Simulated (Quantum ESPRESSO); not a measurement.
# The valence band of TiS2 as photoemission sees it, part 12 of 22

Wanted: projected DOS of TiS2, weighted into photoemission and X-ray emission spectra, at several levels of theory.

Quantum ESPRESSO 7.5; DFT, PBE, plane waves, ultrasoft GBRV pseudopotentials, scalar-relativistic (the session's first sound run).

So far. Step 9 (With a Hubbard U: bands): On this path the gap is indirect, 0.53 eV, with the valence top at Γ and the conduction bottom at L. The least direct gap is 0.99 eV. Step 10 (With PBEsol: self-consistent run): The run ends at a pressure of -3.58 GPa, with forces up to 0.29 eV/Å.

The database entry behind the starting cell is an old determination (1949), so it need not match the best structure at ambient conditions.

## Step 13: With PBEsol: bands

Level of this step: DFT, PBEsol, plane waves, ultrasoft GBRV pseudopotentials, scalar-relativistic (Quantum ESPRESSO).

The bands are solved at chosen points on the fixed potential.

The input, bands.in:

```
&control
  calculation = 'bands'
  prefix = 'pes'
  outdir = './tmp'
  pseudo_dir = './pp'
  verbosity = 'high'
/
&system
  ibrav = 0
  nat = 3
  ntyp = 2
  ecutwfc = 40.0
  ecutrho = 200.0
  occupations = 'smearing'
  nbnd = 22
  smearing = 'fd'
  degauss = 0.00147
/
&electrons
  conv_thr = 1.8e-08
  mixing_beta = 0.5
  electron_maxstep = 120
  diago_full_acc = .true.
/
ATOMIC_SPECIES
Ti 47.8670 ti_pbesol_v1.4.uspp.F.UPF
S 32.0600 s_pbesol_v1.4.uspp.F.UPF
CELL_PARAMETERS angstrom
 3.412000000 0.000000000 0.000000000
 -1.706000000 2.954878678 0.000000000
 0.000000000 0.000000000 5.695000000
ATOMIC_POSITIONS crystal
Ti 0.000000000 0.000000000 0.000000000
S 0.666666667 0.333333333 0.750000000
S 0.333333333 0.666666667 0.250000000
K_POINTS crystal
93
 0.00000000 0.00000000 0.00000000 1
 0.05000000 0.00000000 0.00000000 1
 0.10000000 0.00000000 0.00000000 1
 0.15000000 0.00000000 0.00000000 1
 0.20000000 0.00000000 0.00000000 1
 0.25000000 0.00000000 0.00000000 1
 ! [... 85 more points ...]
 0.33333300 0.33333300 0.05000000 1
 0.33333300 0.33333300 0.00000000 1
```

Command:

```bash
OMP_NUM_THREADS=1 mpirun -n 4 pw.x -nk 4 -in bands.in > bands.out
```

What it wrote:

```text
[banner, memory and clock lines left out]
Program PWSCF v.7.5 starts

          URL

     Atomic positions and unit cell read from directory:
     ./tmp/pes.save/

     Message from routine setup:
     using ibrav=0 with symmetry is DISCOURAGED, use correct ibrav instead

     G-vector sticks info

     bravais-lattice index     =            0
     lattice parameter (alat)  =       6.4477  a.u.
     unit-cell volume          =     387.4708 (a.u.)^3
     number of atoms/cell      =            3
     number of atomic types    =            2
     number of electrons       =        24.00
     number of Kohn-Sham states=           22
     kinetic-energy cutoff     =      40.0000  Ry
     charge density cutoff     =     200.0000  Ry
     Exchange-correlation= SLA  PW   PSX  PSC
                           (   1   4  10   8   0   0   0)

     celldm(1)=   6.447746  celldm(2)=   0.000000  celldm(3)=   0.000000
     celldm(4)=   0.000000  celldm(5)=   0.000000  celldm(6)=   0.000000

     crystal axes: (cart. coord. in units of alat)
               a(1) = (   1.000000   0.000000   0.000000 )
               a(2) = (  -0.500000   0.866025   0.000000 )
               a(3) = (   0.000000   0.000000   1.669109 )

     reciprocal axes: (cart. coord. in units 2 pi/alat)
               b(1) = (  1.000000  0.577350 -0.000000 )
               b(2) = (  0.000000  1.154701  0.000000 )
               b(3) = (  0.000000 -0.000000  0.599122 )

     PseudoPot. # 1 for Ti read from file:
     ./pp/ti_pbesol_v1.4.uspp.F.UPF
     Pseudo is Ultrasoft + core correction, Zval = 12.0
     Generated by new atomic code, or converted to UPF format
     Using radial grid of  851 points,  6 beta functions with:
                l(1) =   0
                l(2) =   0
                l(3) =   1
                l(4) =   1
                l(5) =   2
                l(6) =   2
     Q(r) pseudized with  6 coefficients,  rinner =    1.000   1.000   1.000
                                                       1.000   1.000

     PseudoPot. # 2 for S  read from file:
     ./pp/s_pbesol_v1.4.uspp.F.UPF
     Pseudo is Ultrasoft + core correction, Zval =  6.0
     Generated by new atomic code, or converted to UPF format
     Using radial grid of  907 points,  6 beta functions with:
                l(1) =   0
                l(2) =   0
                l(3) =   1
                l(4) =   1
                l(5) =   2
                l(6) =   2
     Q(r) pseudized with  8 coefficients,  rinner =    1.300   1.300   1.300
                                                       1.300   1.300

     atomic species   valence    mass     pseudopotential
     Ti               12.00    47.86700     Ti( 1.00)
     S                 6.00    32.06000     S ( 1.00)

     12 Sym. Ops., with inversion, found

                                    s                        frac. trans.

      isym =  1     identity

 cryst.   s( 1) = (     1          0          0      )
                  (     0          1          0      )
                  (     0          0          1      )

 cart.    s( 1) = (  1.0000000  0.0000000  0.0000000 )
                  (  0.0000000  1.0000000  0.0000000 )
                  (  0.0000000  0.0000000  1.0000000 )

      isym =  2     180 deg rotation - cart. axis [1,0,0]

 cryst.   s( 2) = (     1          0          0      )
                  (    -1         -1          0      )
                  (     0          0         -1      )

 cart.    s( 2) = (  1.0000000  0.0000000  0.0000000 )
                  (  0.0000000 -1.0000000  0.0000000 )
                  (  0.0000000  0.0000000 -1.0000000 )

      isym =  3     120 deg rotation - cryst. axis [0,0,1]

 cryst.   s( 3) = (     0          1          0      )
                  (    -1         -1          0      )
                  (     0          0          1      )

 cart.    s( 3) = ( -0.5000000 -0.8660254  0.0000000 )
                  (  0.8660254 -0.5000000  0.0000000 )
                  (  0.0000000  0.0000000  1.0000000 )

      isym =  4     120 deg rotation - cryst. axis [0,0,-1]

 cryst.   s( 4) = (    -1         -1          0      )
                  (     1          0          0      )
                  (     0          0          1      )

 cart.    s( 4) = ( -0.5000000  0.8660254  0.0000000 )
                  ( -0.8660254 -0.5000000  0.0000000 )
                  (  0.0000000  0.0000000  1.0000000 )

      isym =  5     180 deg rotation - cryst. axis [0,1,0]

 cryst.   s( 5) = (    -1         -1          0      )
[...]
cart.    s( 5) = ( -0.5000000 -0.8660254  0.0000000 )
[...]
isym =  6     180 deg rotation - cryst. axis [1,1,0]

 cryst.   s( 6) = (     0          1          0      )
[...]
cart.    s( 6) = ( -0.5000000  0.8660254  0.0000000 )
[...]
isym =  7     inversion

 cryst.   s( 7) = (    -1          0          0      )
[...]
cart.    s( 7) = ( -1.0000000  0.0000000  0.0000000 )
[...]
isym =  8     inv. 180 deg rotation - cart. axis [1,0,0]

 cryst.   s( 8) = (    -1          0          0      )
[...]
cart.    s( 8) = ( -1.0000000  0.0000000  0.0000000 )
[...]
isym =  9     inv. 120 deg rotation - cryst. axis [0,0,1]

 cryst.   s( 9) = (     0         -1          0      )
[...]
cart.    s( 9) = (  0.5000000  0.8660254  0.0000000 )
[...]
isym = 10     inv. 120 deg rotation - cryst. axis [0,0,-1]

 cryst.   s(10) = (     1          1          0      )
[...]
cart.    s(10) = (  0.5000000 -0.8660254  0.0000000 )
[...]
isym = 11     inv. 180 deg rotation - cryst. axis [0,1,0]

 cryst.   s(11) = (     1          1          0      )
                  (     0         -1          0      )
                  (     0          0          1      )

 cart.    s(11) = (  0.5000000  0.8660254  0.0000000 )
                  (  0.8660254 -0.5000000  0.0000000 )
                  (  0.0000000  0.0000000  1.0000000 )

      isym = 12     inv. 180 deg rotation - cryst. axis [1,1,0]

 cryst.   s(12) = (     0         -1          0      )
                  (    -1          0          0      )
                  (     0          0          1      )

 cart.    s(12) = (  0.5000000 -0.8660254  0.0000000 )
                  ( -0.8660254 -0.5000000  0.0000000 )
                  (  0.0000000  0.0000000  1.0000000 )

   Cartesian axes

     site n.     atom                  positions (alat units)
         1        Ti     tau(   1) = (   0.0000000   0.0000000   0.0000000  )
[...]
k(   90) = (   0.3333330   0.3333330   0.1500000), wk =   0.0215054
        k(   91) = (   0.3333330   0.3333330   0.1000000), wk =   0.0215054
        k(   92) = (   0.3333330   0.3333330   0.0500000), wk =   0.0215054
        k(   93) = (   0.3333330   0.3333330   0.0000000), wk =   0.0215054

     Dense  grid:    18571 G-vectors     FFT dimensions: (  30,  30,  50)

     Smooth grid:    13225 G-vectors     FFT dimensions: (  25,  25,  45)

     Dynamical RAM for                 wfc:       0.56 MB

     Dynamical RAM for     wfc (w. buffer):       0.56 MB

     Dynamical RAM for           str. fact:       0.57 MB

     Dynamical RAM for           local pot:       0.00 MB

     Dynamical RAM for          nlocal pot:       1.36 MB

     Dynamical RAM for                qrad:       2.27 MB

     Dynamical RAM for          rho,v,vnew:       1.88 MB

     Dynamical RAM for           G-vectors:       1.16 MB

     Dynamical RAM for          h,s,v(r/c):       0.09 MB

     Dynamical RAM for          <psi|beta>:       0.02 MB

     Dynamical RAM for                 psi:       1.11 MB

     Dynamical RAM for                hpsi:       1.11 MB

     Dynamical RAM for                spsi:       1.11 MB

     Dynamical RAM for      wfcinit/wfcrot:       1.12 MB

     Dynamical RAM for           addusdens:      13.53 MB

     Check: negative core charge=   -0.000003

     The potential is recalculated from file :
     ./tmp/pes.save/charge-density

     negative rho (up, down):  1.479E-03 0.000E+00
     Starting wfcs are   18 randomized atomic wfcs +    4 random wfcs

     Band Structure Calculation
     Davidson diagonalization with overlap

     Computing kpt #:     1  of    24 on this pool

     Computing kpt #:     2  of    24 on this pool

     Computing kpt #:     3  of    24 on this pool

     Computing kpt #:     4  of    24 on this pool

     Computing kpt #:     5  of    24 on this pool

     Computing kpt #:     6  of    24 on this pool

     Computing kpt #:     7  of    24 on this pool

     Computing kpt #:     8  of    24 on this pool

     Computing kpt #:     9  of    24 on this pool

     Computing kpt #:    10  of    24 on this pool

     Computing kpt #:    11  of    24 on this pool

     Computing kpt #:    12  of    24 on this pool

     Computing kpt #:    13  of    24 on this pool

     Computing kpt #:    14  of    24 on this pool

     Computing kpt #:    15  of    24 on this pool

     Computing kpt #:    16  of    24 on this pool

     Computing kpt #:    17  of    24 on this pool

     Computing kpt #:    18  of    24 on this pool

     Computing kpt #:    19  of    24 on this pool

     Computing kpt #:    20  of    24 on this pool

     Computing kpt #:    21  of    24 on this pool

     Computing kpt #:    22  of    24 on this pool

     Computing kpt #:    23  of    24 on this pool

     Computing kpt #:    24  of    24 on this pool

     ethr =  7.50E-11,  avg # of iterations = 50.1

     End of band structure calculation

          k = 0.0000 0.0000 0.0000 (  1677 PWs)   bands (ev):

   -49.6570 -25.9921 -25.9460 -25.9460  -6.0189  -4.3114   2.3457   4.9664
     4.9664   7.7211   7.8213   7.8213   8.2033   8.2033   8.6053  11.1973
    11.1973  13.6491  14.4060  17.1962  17.1962  19.0110

          k = 0.0500 0.0289 0.0000 (  1675 PWs)   bands (ev):

   -49.6567 -25.9914 -25.9492 -25.9467  -5.9890  -4.3049   2.3828   4.9067
     4.9775   7.4879   7.6138   7.7266   8.3219   8.3990   8.6668  11.1143
    11.1829  13.8474  14.5421  17.1225  17.3044  19.0254

          k = 0.1000 0.0577 0.0000 (  1683 PWs)   bands (ev):

   -49.6558 -25.9896 -25.9586 -25.9488  -5.9004  -4.2862   2.4929   4.7480
     5.0086   6.8850   7.2961   7.7056   8.3491   8.6779   8.8285  10.9659
    11.1524  14.3194  14.9131  16.9558  17.6151  19.0231

          k = 0.1500 0.0866 0.0000 (  1671 PWs)   bands (ev):

   -49.6545 -25.9868 -25.9733 -25.9522  -5.7573  -4.2574   2.6719   4.5331
     5.0536   6.1879   6.9889   7.5828   8.3009   8.9119   9.0004  10.8989
    11.1354  14.8290  15.4120  16.8428  18.0829  18.3882

          k = 0.2000 0.1155 0.0000 (  1669 PWs)   bands (ev):

   -49.6528 -25.9919 -25.9829 -25.9564  -5.5666  -4.2219   2.9126   4.2984
     5.1025   5.4715   6.7173   7.3190   8.2285   9.0744   9.1620  10.9632
    11.1590  15.1225  15.8450  17.0040  17.4723  18.3738

          k = 0.2500 0.1443 0.0000 (  1661 PWs)   bands (ev):

   -49.6509 -26.0121 -25.9789 -25.9610  -5.3388  -4.1847   3.2020   4.0507
     4.8125   5.1427   6.4962   6.9425   8.1503   9.1663   9.3148  11.1150
    11.2286  15.1078  15.9739  16.6849  17.5224  18.2292

          k = 0.3000 0.1732 0.0000 (  1655 PWs)   bands (ev):

   -49.6490 -26.0323 -25.9749 -25.9656  -5.0883  -4.1520   3.4899   3.7582
     4.3376   5.1628   6.3346   6.5102   8.0758   9.2089   9.4523  11.2742
    11.3267  14.9506  15.6890  16.2031  17.9543  18.1915

          k = 0.3500 0.2021 0.0000 (  1651 PWs)   bands (ev):

   -49.6473 -26.0505 -25.9712 -25.9698  -4.8338  -4.1317   3.2340   3.9108
     4.1236   5.1590   6.0717   6.2323   8.0111   9.2270   9.5596  11.3774
    11.4278  14.7847  15.2539  15.9718  17.5602  18.2740

          k = 0.4000 0.2309 0.0000 (  1640 PWs)   bands (ev):

[...]
11.5115  14.6141  14.9907  15.8324  17.2533  18.1891

          k = 0.4500 0.2598 0.0000 (  1634 PWs)   bands (ev):

[...]
11.5656  14.4370  14.9349  15.7589  17.0591  18.0463

          k = 0.5000 0.2887 0.0000 (  1638 PWs)   bands (ev):

[...]
11.5841  14.3647  14.9366  15.7371  16.9927  17.9814

          k = 0.4833 0.3175 0.0000 (  1626 PWs)   bands (ev):

[...]
11.5344  14.4456  14.9573  15.7043  17.0295  17.9997

          k = 0.4667 0.3464 0.0000 (  1638 PWs)   bands (ev):

[...]
11.4040  14.6683  14.9897  15.6563  17.1197  18.0540

          k = 0.4500 0.3753 0.0000 (  1642 PWs)   bands (ev):

[...]
11.3404  14.9508  14.9899  15.7139  17.2268  18.1433

          k = 0.4333 0.4041 0.0000 (  1644 PWs)   bands (ev):

[...]
11.2834  14.8164  15.3682  15.9277  17.3254  18.2648

          k = 0.4167 0.4330 0.0000 (  1644 PWs)   bands (ev):

[...]
11.2087  14.6460  15.7676  16.2482  17.4034  18.4131

[...]
k = 0.3333 0.5773 0.2097 (  1650 PWs)   bands (ev):

[...]
11.2409  15.4111  15.6967  15.6967  17.6338  18.7458

          k = 0.3333 0.5773 0.1797 (  1644 PWs)   bands (ev):

[...]
11.1433  15.1191  15.9191  15.9191  17.8199  18.7246

          k = 0.3333 0.5773 0.1498 (  1653 PWs)   bands (ev):

[...]
11.0380  14.8499  16.1739  16.1739  17.9670  18.6988

          k = 0.3333 0.5773 0.1198 (  1650 PWs)   bands (ev):

[...]
10.9342  14.6153  16.4425  16.4425  18.0797  18.6692

          k = 0.3333 0.5773 0.0899 (  1665 PWs)   bands (ev):

   -49.6432 -26.0368 -26.0368 -25.9628  -4.1093  -4.1093   3.4834   3.5350
     3.5350   5.1916   5.1916   5.2663   8.8631   9.4263   9.4263  10.8404
    10.8404  14.4239  16.7026  16.7026  18.1639  18.6366

          k = 0.3333 0.5773 0.0599 (  1650 PWs)   bands (ev):

   -49.6432 -26.0368 -26.0368 -25.9627  -4.1098  -4.1098   3.4461   3.5734
     3.5734   5.1362   5.1362   5.3316   8.8607   9.4688   9.4688  10.7648
    10.7648  14.2824  16.9272  16.9272  18.2234  18.6039

          k = 0.3333 0.5773 0.0300 (  1662 PWs)   bands (ev):

   -49.6432 -26.0368 -26.0368 -25.9627  -4.1101  -4.1101   3.4233   3.5994
     3.5994   5.0993   5.0993   5.3726   8.8591   9.4979   9.4979  10.7154
    10.7154  14.1955  17.0836  17.0836  18.2591  18.5773

          k = 0.3333 0.5773 0.0000 (  1668 PWs)   bands (ev):

   -49.6432 -26.0368 -26.0368 -25.9627  -4.1102  -4.1102   3.4156   3.6087
     3.6087   5.0863   5.0863   5.3865   8.8586   9.5083   9.5083  10.6981
    10.6981  14.1662  17.1404  17.1404  18.2711  18.5667

     XML data file, pseudopotentials, collected wavefunctions

                                        0.00s GPU  (    1323 calls)
```

Wall time 9.3 s (4 MPI ranks of Intel Xeon Platinum 8488C (Sapphire Rapids), shared host); 36 s of CPU time.

The electronic bands at the labelled points (eV, zero at the Fermi level; # counts the bands kept):

| point | #5 | #6 | #7 | #8 | #9 | #10 | #11 | #12 |
| --- | --- | --- | --- | --- | --- | --- | --- | --- |
| Γ | -2.76 | 0.00 | 0.10 | 0.10 | 0.48 | 0.48 | 0.88 | 3.48 |
| M | -2.91 | -2.66 | -2.61 | -1.57 | 0.20 | 1.52 | 1.92 | 3.69 |
| K | -4.11 | -2.64 | -2.64 | -2.34 | 1.14 | 1.79 | 1.79 | 2.98 |
| Γ | -2.76 | 0.00 | 0.10 | 0.10 | 0.48 | 0.48 | 0.88 | 3.48 |
| A | -2.71 | -2.47 | -0.08 | -0.08 | 0.46 | 0.46 | 1.49 | 3.78 |
| L | -2.80 | -2.79 | -1.24 | -1.24 | -0.08 | 1.52 | 1.89 | 3.38 |
| H | -3.84 | -3.04 | -2.18 | -2.18 | 1.16 | 1.46 | 1.46 | 3.67 |
| A | -2.71 | -2.47 | -0.08 | -0.08 | 0.46 | 0.46 | 1.49 | 3.78 |
| jump to L | -2.80 | -2.79 | -1.24 | -1.24 | -0.08 | 1.52 | 1.89 | 3.38 |
| M | -2.91 | -2.66 | -2.61 | -1.57 | 0.20 | 1.52 | 1.92 | 3.69 |
| jump to H | -3.84 | -3.04 | -2.18 | -2.18 | 1.16 | 1.46 | 1.46 | 3.67 |
| K | -4.11 | -2.64 | -2.64 | -2.34 | 1.14 | 1.79 | 1.79 | 2.98 |

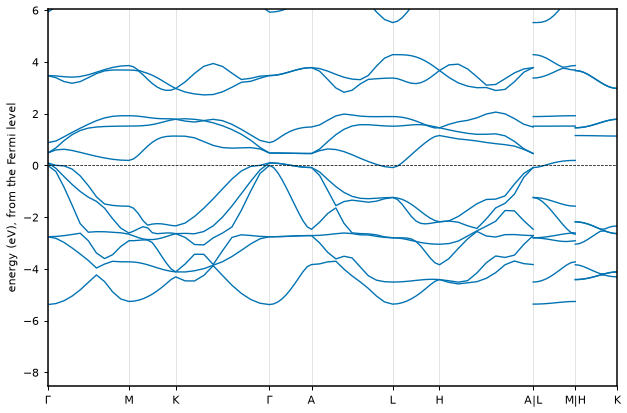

Electronic bands along the path.

Of the bands kept, 3 cross the Fermi level on this path.

(Continued in part 13 of 22.)

[Logs are printed without paths, hosts, clocks, repeated set-up lines and the standing remarks that a program may print on its own settings, such as how far it seeks lower states.]

[Hosts, paths, dates, database ids (printed as entryN), source tags and the programs' standing remarks are cut or masked in the printed files.]

[Maps of the electrostatic potential energy from the unnamed code leave out the sawtooth potential of an applied field or a dipole correction, so their vacuum need not be flat; work functions include it.]

[Peak lists hold at most the 14 tallest peaks of each spectrum; further lines can be left out.]
